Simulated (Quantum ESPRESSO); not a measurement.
# Which axis? Three views of BaBrF

BaBrF, tetragonal, space group P4/nmm (No. 129); a = 4.470 Å and c = 7.394 Å. The picture shows the structure after relaxing cell and atoms with PBEsol in Quantum ESPRESSO.

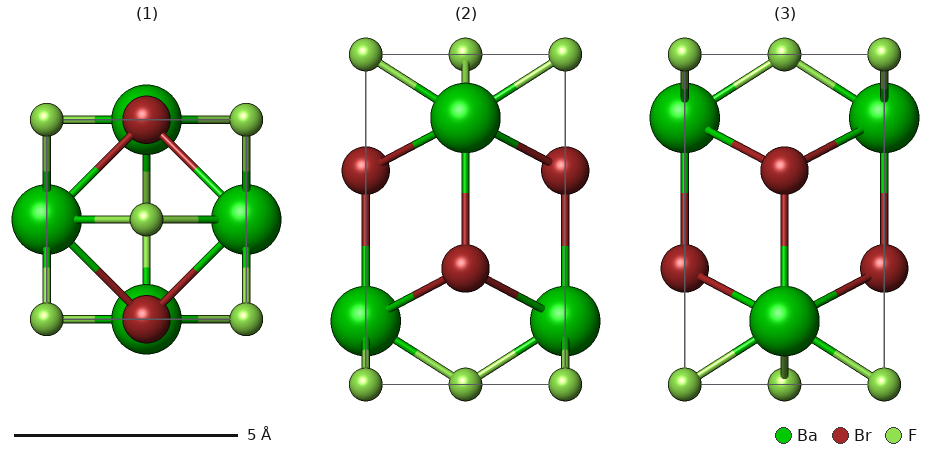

## Questions

1. Which panel looks down c?

## Answers

1. Panel (1). Down c the outline of a tetragonal cell is a square, 4.47 Å on a side. The other two show rectangles of 4.47 by 7.39 Å.

Atoms that lie behind one another merge in such a view: the 18 balls drawn show at 12 places down a, 12 places down b and 9 places down c.

Cost of the run (Quantum ESPRESSO's pw.x, cell relaxation, PBEsol, BaBrF, 6 atoms, k-mesh 6×6×4, cutoff 1142.9 eV): 9.4 min of wall time on 4 MPI ranks of Arm Neoverse V1, shared host.

[This study's Quantum ESPRESSO runs used version 7.5.]
